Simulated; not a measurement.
# 1T-SnS₂ monolayer stretched by 4 %: density of states by element and shell

1T-SnS₂ monolayer stretched by 4 %; a = 3.785 Å in the plane. Calculated with the PBEsol functional (a plane-wave cutoff of 420 eV and 12 × 12 × 1 k-points). The curves are smoothed (Gaussian, σ = 0.19 eV). Zero is the top of the valence band.

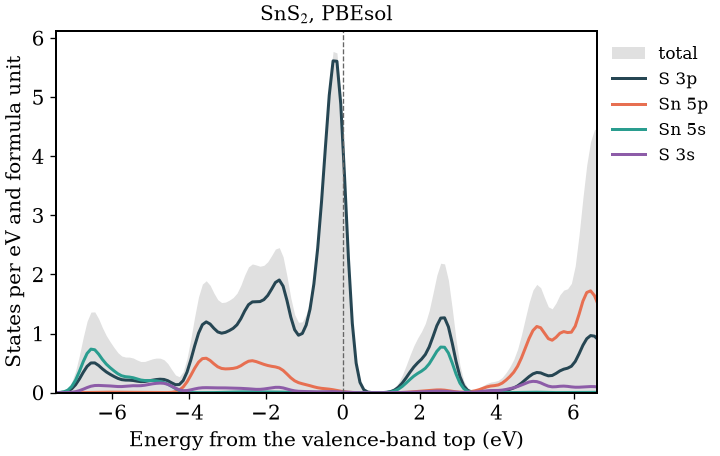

At the top of the valence band, within 1 eV of its edge, the states are nearly all S 3p (96 %). A gap of 1.6 eV follows; the lowest empty states (up to 1.5 eV above the edge) are a mix of S 3p (57 %) and Sn 5s (35 %). The tallest filled peak in the plot stands near −0.3 eV and is almost purely S 3p (97 %).

PBEsol as a rule gives too small a gap. The run has no spin–orbit coupling, which matters for Sn.

The run (SCF, states at listed k-points and DOS, PBEsol, SnS2, 3 atoms, k-mesh 12×12×1, cutoff 420 eV) took 14 s on 4 threads of Intel Xeon at 2.50GHz (Skylake/Cascade Lake), shared host.
